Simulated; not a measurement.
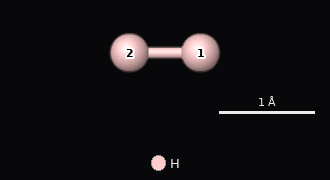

The starting structure (ball-and-stick view, seen on its broad side; atoms are numbered from 1 in the order of the input). Bond lengths as drawn: H–H 0.75 Å.

**H2: geometry relaxation**

H2, computed with RKS PBE0-D4/def2-TZVP.

Figures and captions count atoms from 1; the log counts them from 0 in places.

Input file:
```yaml
crystal:
  periodic: [false, false, false]
  atoms:
    - {symbol: H, position_ang: [1.009217, 2.291708, -0.999143]}
    - {symbol: H, position_ang: [1.345386, 2.794559, -1.438399]}
basis:
  gaussian: {orbitals: def2-TZVP}
hamiltonian: {xc: pbe0, dispersion: d4}
relax: {f_tol: 0.005, max_steps: 200}
```

Launch command:
```bash
dft run in.yaml --threads 4 --pin off --events-out ev --progress --plain --max-ram 9574MiB
```

The program's output:
```
Functional definition: PBE0
  name "PBE0"
  cite "Adamo & Barone, J. Chem. Phys. 110, 6158 (1999) doi:10.1063/1.478522"
  cite "Perdew, Burke & Ernzerhof, Phys. Rev. Lett. 77, 3865 (1996) doi:10.1103/PhysRevLett.77.3865"
  parent pbe
  parameter a = 0.25
  parameter kappa = 0.804
  parameter beta = 0.06672455060314922
  exchange = (1 - a)*pbe_x(kappa = kappa, mu = beta*pi^2/3) + a*exact_x
  correlation = pbe_c(beta = beta)
88 factors; their error is unknown
mean field evaluation 1: about -31.7047 eV, gradient 5.0e0 eV
mean field evaluation 2: about -31.7888 eV, gradient 7.3e-1 eV
mean field evaluation 4: about -31.7886 eV, gradient 6.0e-2 eV
mean field evaluation 8: about -31.7886 eV, gradient 1.7e-5 eV
mean field -31.78861586 eV, -1.1682100858 hartree, gradient 1.7e-5 eV, S^2 0.000000; 0 other end points of the search recorded, 0 dependent functions left out
the calculation of the forces begins
reference -31.78863173 eV, -1.1682106691 hartree; 1, 1 occupied and 11, 11 virtual orbitals, 88 factors
relax step   1: F+E_penalty+E_count = -31.79022288 eV  Δ(F+E_penalty+E_count) = +0.000e0 eV  max|allowed force component| = 3.440e-2 eV/Å  Δτ_max = 0.0000 Å  (15 SCF iters, accepted)
these checks for a lower state are left out or cut short: starts, cluster_reference, orbital_swaps, neighbouring_geometries, increment
88 factors; their error is unknown
mean field evaluation 16: about -31.7887 eV, gradient 6.1e-6 eV
mean field -31.78865273 eV, -1.1682114406 hartree, gradient 6.1e-6 eV, S^2 0.000000; 0 other end points of the search recorded, 0 dependent functions left out
the calculation of the forces begins
reference -31.78866859 eV, -1.1682120236 hartree; 1, 1 occupied and 11, 11 virtual orbitals, 88 factors
relax step   2: F+E_penalty+E_count = -31.79025928 eV  Δ(F+E_penalty+E_count) = -3.640e-5 eV  max|allowed force component| = 8.126e-4 eV/Å  Δτ_max = 0.0007 Å  (14 SCF iters, accepted)
88 factors; their error is unknown
mean field -31.78865273 eV, -1.1682114406 hartree, gradient 6.1e-6 eV, S^2 0.000000; 1 other end points of the search recorded, 0 dependent functions left out
the calculation of the forces begins
reference -31.78866859 eV, -1.1682120236 hartree; 1, 1 occupied and 11, 11 virtual orbitals, 88 factors
Total energy: -31.79027514 eV, -1.1682710632 hartree
Atom 0 at     1.009529     2.292175    -0.999551 Å, force     0.000543     0.000813    -0.000710 eV/Å
Atom 1 at     1.345074     2.794092    -1.437991 Å, force    -0.000543    -0.000813     0.000710 eV/Å
Dipole moment:     0.000000     0.000000    -0.000000 e Å
```

Trajectory as extended XYZ (Å, eV, eV/Å), 2 frames, from step=1 to step=2:
```
2
Properties=species:S:1:pos:R:3:forces:R:3 step=1 energy=-31.79022
H     1.0092    2.2917   -0.9991    0.0230   0.0344  -0.0300
H     1.3454    2.7946   -1.4384   -0.0230  -0.0344   0.0300
2
Properties=species:S:1:pos:R:3:forces:R:3 step=2 energy=-31.79026
H     1.0095    2.2922   -0.9996    0.0005   0.0008  -0.0007
H     1.3451    2.7941   -1.4380   -0.0005  -0.0008   0.0007
```

Key numbers:

```tsv
quantity	value
outcome	converged
total energy	−31.7903 eV
mean-field energy	−31.7887 eV
dispersion energy	−0.0016 eV
SCF solution under orbital rotations	stable
largest force (length of the vector) at the end	0.001 eV/Å
dipole moment	0.00 D
hardware	4 threads of Intel Xeon @ 2.50GHz, 180 GiB of memory available, shared host
wall time	1.1 s (CPU time 0.7 s)
peak memory	0.48 GiB
```
